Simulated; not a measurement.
## Ni: single-point calculation

- system: Ni (Fm-3m, 1 atom in the cell)
- method: DFT PBE, scalar-relativistic, plane waves, PAW, spin-polarised

The structure derives from an entry of the Crystallography Open Database. Figures and captions count atoms from 1; the log counts them from 0 in places.

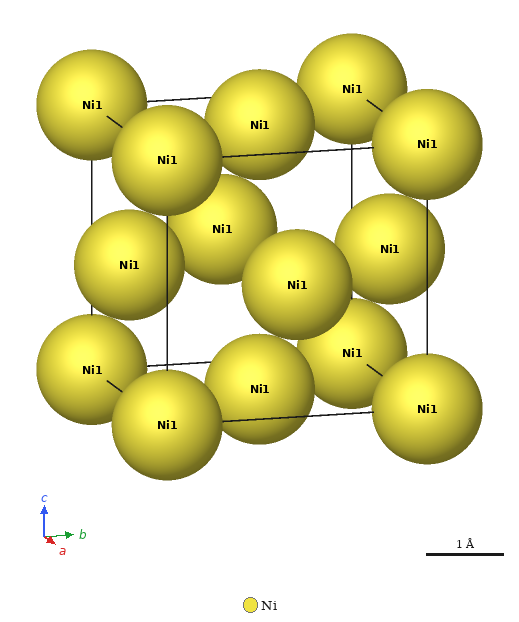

**Figure 1.** The structure (spheres-only view of the cell 4 times as large as that of the calculation, set on its symmetry axes, seen slightly off an axis; atoms are numbered from 1 in the order of the input).

**Input**
```yaml
crystal:
  lattice:
    - [0.0, 1.761935, 1.761935]
    - [1.761935, 0.0, 1.761935]
    - [1.761935, 1.761935, 0.0]
  atoms:
    - { symbol: Ni, position: [0.0, 0.0, 0.0], spin: 0.8 }
basis:
  ecutwfc: 420
  ecutrho_ratio: 4
kpoints:
  mp_grid: { grid: [22, 22, 22] }
hamiltonian:
  xc: pbe
scf:
  occupations: { method: gaussian, width: 0.05 }
output:
  forces: true
  stress: true
  eigenvalues: true
  populations: true
magnetization:
  spin_polarized: true
```

Launch command:
```bash
dft run input.yaml --threads 1 --pin off --max-ram 2560MiB --backend cpu --events-out ev --progress --plain --runs-dir out
```

**Log**
```
Engine: dft, x86_64-unknown-linux-gnu
Pseudopotentials: kind: paw
Pseudopotential: Ni, paw, valence charge 18, recommended cutoff 420 eV (normal), Ni.paw
Functional definition: PBE
  parameter kappa = 0.804
  parameter beta = 0.06672455060314922
  exchange = pbe_x(kappa = kappa, mu = beta*pi^2/3)
  correlation = pbe_c(beta = beta)
Crystal: 1 atoms, lattice volume = 10.940 Å³
Basis set: ecut = 420 eV, 181 PW (Γ), exchange–correlation on 36×36×36 points (8 copies of the dense FFT grid, shifted against one another)
Bands: 14, of which v1, the nominal top of the filled ones, is band 9 counted from 1 (8 counted from 0)
Symmetry: 48 space group operations
Space group: Fm-3m (ITA 225), of the structure as read, at distance tolerance 2.2e-5 Å
Magnetic group: BNS 225.116 (UNI 1618), of the structure as read, at distance tolerance 2.2e-5 Å
k-points: 328 of 10648
Non-local potential: Ni, projectors of the file, l = 0: 3, l = 1: 2, l = 2: 3, l = 3: 1
PAW form: soft (Blöchl's): semilocal exchange-correlation on the pseudo side does not see the compensation charge
PAW one-centre angular grid: Ni, 590 points (default); XC on 64 Gauss nodes
Initial density: superposition of atomic densities (chi_scale 0.1, normalization cell)
Starting moments: Σ|m| = 0.8 μB on 1 of 1 site
Initial wavefunctions: pseudopotential atomic-orbital guess
Functional: x = pbe(κ = 0.804, μ = 0.2195149727645171), c = pbe(β = 0.06672455060314922)
SCF iter   1: F=—  HF=-5839.019240 eV  |F-HF|=—  |Δ(HF+E_count)|=         —  Δρ=8.73e-2 (↑1.56e-2 ↓8.73e-2)  dr2=6.78e-1  dr2_m=1.38e-1  M=0.878 μB ∫|m|=0.938 μB  β_m=0.30  ethr=3.10e-3  ⟨swp⟩=5.7  Hψ=48542  notcnv=0
Mixer restart at iter 1: flushing history
preconditioner: auto → none  [metal: Δε(μ)=0.004 eV  Ē_g=15.868 eV  σ=0.050 eV  W_gap=0.04  n_scr=0 (ndim 8)  ℏωp=35.5 eV  f_vac=0.000  D(μ)=1.38/eV (n_scr^D=14)]
SCF iter   2: F=—  HF=-5838.865876 eV  |F-HF|=—  |Δ(HF+E_count)|=   1.53e-1  Δρ=4.20e-2 (↑4.20e-2 ↓3.59e-2)  dr2=3.00e-1  dr2_m=5.52e-3  M=0.727 μB ∫|m|=0.793 μB  β_m=0.25  ethr=3.10e-3  ⟨swp⟩=2.6  Hψ=19293  notcnv=0  defer=405
SCF iter   3: F=—  HF=-5839.058255 eV  |F-HF|=—  |Δ(HF+E_count)|=   1.92e-1  Δρ=1.72e-2 (↑1.72e-2 ↓1.29e-2)  dr2=2.68e-2  dr2_m=5.17e-3  M=0.732 μB ∫|m|=0.802 μB  β_m=0.49  ethr=1.67e-3  ⟨swp⟩=2.5  Hψ=15492  notcnv=0  defer=402
SCF iter   4: F=—  HF=-5839.552623 eV  |F-HF|=—  |Δ(HF+E_count)|=   4.94e-1  Δρ=2.04e-2 (↑1.49e-2 ↓2.04e-2)  dr2=7.37e-2  dr2_m=1.87e-3  M=0.687 μB ∫|m|=0.767 μB  β_m=0.31  ethr=1.49e-4  ⟨swp⟩=2.4  Hψ=16942  notcnv=0  defer=412
SCF iter   5: F=—  HF=-5839.694578 eV  |F-HF|=—  |Δ(HF+E_count)|=   1.42e-1  Δρ=5.26e-3 (↑3.44e-3 ↓5.26e-3)  dr2=5.86e-4  dr2_m=1.78e-3  M=0.664 μB ∫|m|=0.753 μB  β_m=0.42  ethr=1.49e-4  ⟨swp⟩=2.8  Hψ=19066  notcnv=0  defer=414
SCF iter   6: F=—  HF=-5839.721592 eV  |F-HF|=—  |Δ(HF+E_count)|=   2.70e-2  Δρ=3.72e-3 (↑1.36e-3 ↓3.72e-3)  dr2=4.92e-4  dr2_m=6.15e-4  M=0.651 μB ∫|m|=0.744 μB  β_m=0.71  ethr=3.26e-6  ⟨swp⟩=2.2  Hψ=20279  notcnv=0  defer=411
SCF iter   7: F=—  HF=-5839.722174 eV  |F-HF|=—  |Δ(HF+E_count)|=   5.82e-4  Δρ=1.97e-3 (↑7.92e-4 ↓1.97e-3)  dr2=1.07e-4  dr2_m=1.85e-4  M=0.651 μB ∫|m|=0.744 μB  β_m=0.86  ethr=2.73e-6  ⟨swp⟩=1.7  Hψ=10883  notcnv=0  defer=411
SCF iter   8: F=—  HF=-5839.722252 eV  |F-HF|=—  |Δ(HF+E_count)|=   7.77e-5  Δρ=3.54e-4 (↑3.54e-4 ↓1.57e-4)  dr2=1.70e-5  dr2_m=1.07e-6  M=0.650 μB ∫|m|=0.743 μB  β_m=0.93  ethr=5.92e-7  ⟨swp⟩=2.1  Hψ=12661  notcnv=0  defer=411
SCF iter   9: F=—  HF=-5839.722257 eV  |F-HF|=—  |Δ(HF+E_count)|=   5.55e-6  Δρ=1.98e-4 (↑9.21e-5 ↓1.98e-4)  dr2=5.32e-6  dr2_m=3.17e-7  M=0.650 μB ∫|m|=0.743 μB  β_m=0.96  ethr=9.47e-8  ⟨swp⟩=1.1  Hψ=9632  notcnv=0  defer=411
SCF iter  10: F=—  HF=-5839.722257 eV  |F-HF|=—  |Δ(HF+E_count)|=   3.28e-7  Δρ=1.09e-5 (↑6.66e-6 ↓1.09e-5)  dr2=1.88e-8  dr2_m=4.60e-10  M=0.650 μB ∫|m|=0.743 μB  β_m=0.98  ethr=2.95e-8  ⟨swp⟩=2.3  Hψ=11695  notcnv=0  defer=411
SCF iter  11: F=-5839.722257 eV  HF=-5839.722257 eV  |F-HF|=4.27e-11  |Δ(HF+E_count)|=  9.67e-10  Δρ=1.08e-6 (↑2.55e-7 ↓1.08e-6)  dr2=1.04e-10  dr2_m=3.02e-11  M=0.650 μB ∫|m|=0.743 μB  ethr=1.04e-10  ⟨swp⟩=4.5  Hψ=34130  notcnv=0
SCF 1 converged in 11 iterations: F = -5839.722257 eV  dr2 = 1.04e-10
  greatest PAW one-centre occupation: 1.001 electrons in one spin orbital (limit 2), on the Ni atom at site 0 (counted from 0), in its partial waves of l = 1
```

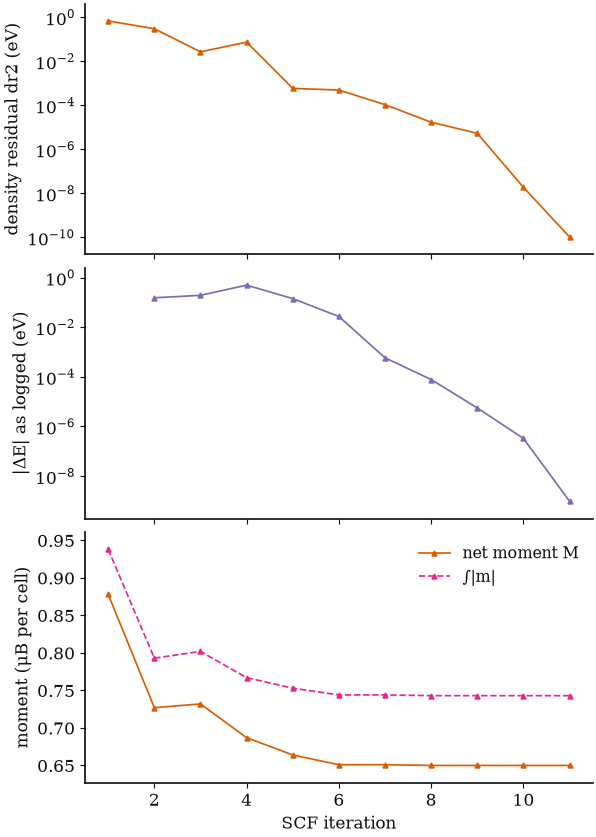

**Figure 2.** Convergence of the self-consistent field: density residual dr2, size of the energy change and magnetic moment against the SCF iteration. The residual comes down, with one marked jump up, by a factor of about 3, at step 4. The net moment goes from 0.9 to 0.7 μB per cell.

```
SCF converged after 11 iterations
Magnetization: 0.6502 μB (9.3251 up, 8.6749 down)
Absolute magnetization: 0.7441 μB (∫|ρ↑−ρ↓|, with the PAW one-centre terms)
Spin contamination: 0.0075 ħ² per cell (⟨S²⟩ above its minimum at these occupations)
Per-site moments (μB) at R_I (Å): [(0.6898624097392648, 1.0278478538706837)]
Free energy (F): -5839.722257 eV
Harris-Foulkes:  -5839.722257 eV  (|F-HF|=4.27e-11)
Internal energy: -5839.720429 eV  (E = F + TS)
E sigma→0 (E₀):  -5839.721343 eV
Entropy (-TS):   -0.001829 eV (-1.829 meV/atom)
Fermi energy:    18.077101 eV
--- Per-component energies (eV) ---
  E_band       = -286.386248
  E_kinetic    = 281.978859
  E_local      = -3445.919061  (includes V_loc(G=0)·N_el)
  E_nonlocal   = 635.547157
  E_hartree    = 1438.167099
  E_xc         = -84.749912
  E_vxc        = -109.281260  (∫ρ·V_xc dr)
  E_paw        = -1629.643729  (= ΣΔE_a)
  E_vpaw       = -525.047498  (= ΣTr[D̂ρ^β])
  E_aug_tail   = 0.000604  (compensation charges beyond the density's cutoff)
  E_ewald      = -3035.101444
  E_smearing   = -0.001829  (= −TS)
  E_closure    = -0.000000  (closes the sum)
  Σ components = -5839.722257   (vs F -5839.722257, Δ=0.00e0)
--- Forces (eV/Å), atoms counted from 1 ---
  atom   1  Ni    -0.00000000     0.00000000     0.00000000
  max |Σ_I F_I| component: 6.57e-32 eV/Å
--- Stress (GPa, compression-positive) ---
       -0.886416       0.000000       0.000000
        0.000000      -0.886416       0.000000
       -0.000000      -0.000000      -0.886416
  P = ⅓ Tr σ = -0.8864 GPa (-8.864 kbar)
--- Band table (eV; the first three rows and the last of 656) ---
  k-point 0 ↑: bands = ["-85.6213", "-45.8805", "-45.8805", "-45.8805", "8.9716", "15.5957", "15.5957", "15.5957", "16.7839", "16.7839", "41.5054", "45.4327", "45.4327", "45.4327"]
  k-point 1 ↑: bands = ["-85.6206", "-45.8849", "-45.8811", "-45.8811", "9.0524", "15.5746", "15.6141", "15.6141", "16.7759", "16.7759", "41.2665", "44.1930", "45.1932", "45.1932"]
  k-point 2 ↑: bands = ["-85.6187", "-45.8976", "-45.8830", "-45.8830", "9.2923", "15.5154", "15.6648", "15.6648", "16.7563", "16.7563", "40.1274", "42.9380", "44.7031", "44.7031"]
  k-point 327 ↓: bands = ["-84.7089", "-45.1874", "-45.1693", "-45.1164", "14.6392", "15.3896", "15.8054", "17.3235", "18.4699", "25.2069", "26.5571", "28.0498", "29.2115", "46.7837"]
--- Löwdin populations: 1 site ---
  site symbol       q [e]    m [muB]
     0     Ni     17.7788     0.6814
  spilling = 0.012291 (of n_electrons = 18.000000)
```

**File populations.tsv**
```
# site	symbol	l	j	q_up	q_dn
# orbitals = lowdin
# n_electrons = 18.000000
# spilling = 0.012291
0	Ni	0_3S	-	0.998025	0.998099
0	Ni	0_4S	-	0.472665	0.484532
0	Ni	1_3P	-	2.999103	2.999066
0	Ni	2_3D	-	4.760311	4.066960
```

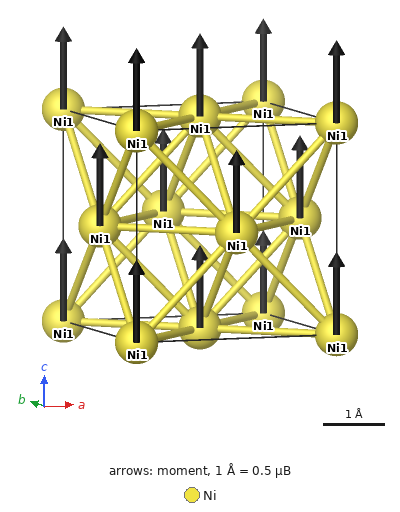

**Figure 3.** Magnetic moments of the sites as black arrows (ball-and-stick view of the cell 4 times as large as that of the calculation, set on its symmetry axes, seen slightly off an axis; atoms are numbered from 1 in the order of the input); small moments hardly show. The run is collinear, so the axis drawn is arbitrary. Site moments: Ni1 (0.69 μB). They are counted near the atoms and needn't add up to the moment of the cell.

**Key numbers**

| quantity | value |
| --- | --- |
| outcome | converged |
| space group (tolerance 0.01 Å) | Fm-3m (225) |
| electrons treated | 18 |
| free energy | −5839.7223 eV |
| Fermi energy | 18.077 eV |
| gap on the k-point mesh | none (metallic) |
| net moment of the cell | 0.65 μB |
| integrated absolute moment | 0.74 μB |
| pressure | −0.89 GPa |
| largest force (length of the vector) | under 0.001 eV/Å |
| hardware | 1 thread of Intel Xeon @ 2.50GHz (Skylake/Cascade Lake), 189 GiB of memory available, shared host |
| wall time | 26 s |
| peak memory | 0.4 GiB |
